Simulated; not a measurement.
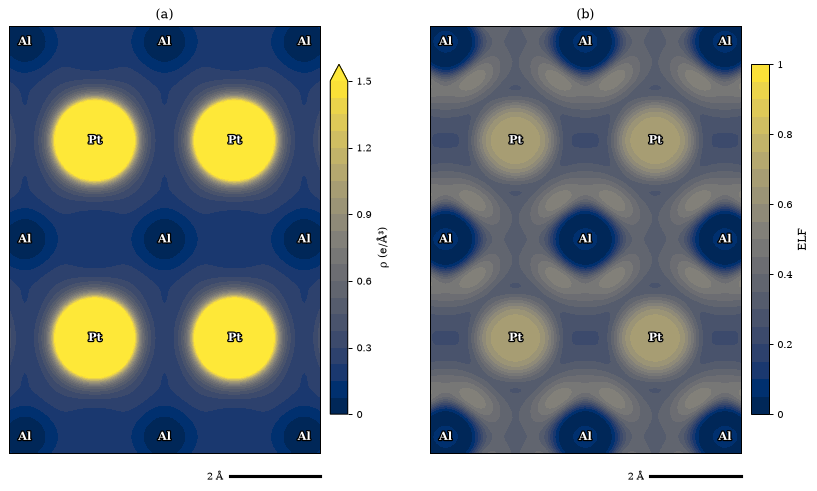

*AlPt. (a) valence charge density (pseudo); (b) electron localisation function on the (011̄) plane of the conventional cell.*

Space group Pm-3m; a structure from a database of computed crystals, not necessarily the ambient phase; computed pressure about −4 GPa in this cell; spin-polarised.

Level of theory: DFT, r2SCAN, PAW with the program's default frozen-core files, scalar-relativistic.

Input file:

```
crystal:
  lattice:
    - [3.091546, 0.0, 0.0]
    - [0.0, 3.091546, 0.0]
    - [0.0, 0.0, 3.091546]
  atoms:
    - { symbol: Al, position: [0.0, 0.0, 0.0] }
    - { symbol: Pt, position: [0.5, 0.5, 0.5], spin: 0.35 }
magnetization:
  spin_polarized: true
  initial_magnetization: 0.35
  spin_locking: { lock_magnetization: hard }
kpoints:
  mp_grid: { grid: [11, 11, 11] }
scf:
  occupations: { method: fermi_dirac, width: 0.05 }
  lower_state_search: "off"
hamiltonian:
  xc: r2scan
  pseudopotentials: { kind: paw }
output:
  forces: true
  stress: true
  eigenvalues: true
  write_density: true
  write_potential: true
  elf: true
  volumetric_format: npy
```

Launched as:

```sh
dft run input.yaml --threads 1 --pin off --max-ram 3072MiB --backend cpu --events-out ev --progress --plain --runs-dir out
```

Below, planes, directions and counts refer to the conventional cell (a = 3.09 Å, b = 3.09 Å, c = 3.09 Å, α = 90.00°, β = 90.00°, γ = 90.00°).

### Describe what can be read from this map.

Atoms in the plane: Al and Pt.
Al–Pt (2.68 Å): ρ is about 0.34 e/Å³ halfway; the ELF is about 0.45 at the midpoint.
Between the atoms the lowest density in this plane is 0.17 e/Å³.
The features right at Pt lie inside the PAW spheres, where the map follows smoothed inner orbitals and isn't to be read closely.

### Does the calculation make it a metal, or give it a gap?

It is gapless in this calculation (a metal or semimetal).

Run time: the run behind this (2 atoms in its input) took 12 s of wall time on one thread of Arm Neoverse V2, with a peak memory of 0.38 GiB. The host was shared, so the time is rough. The program was a development build.
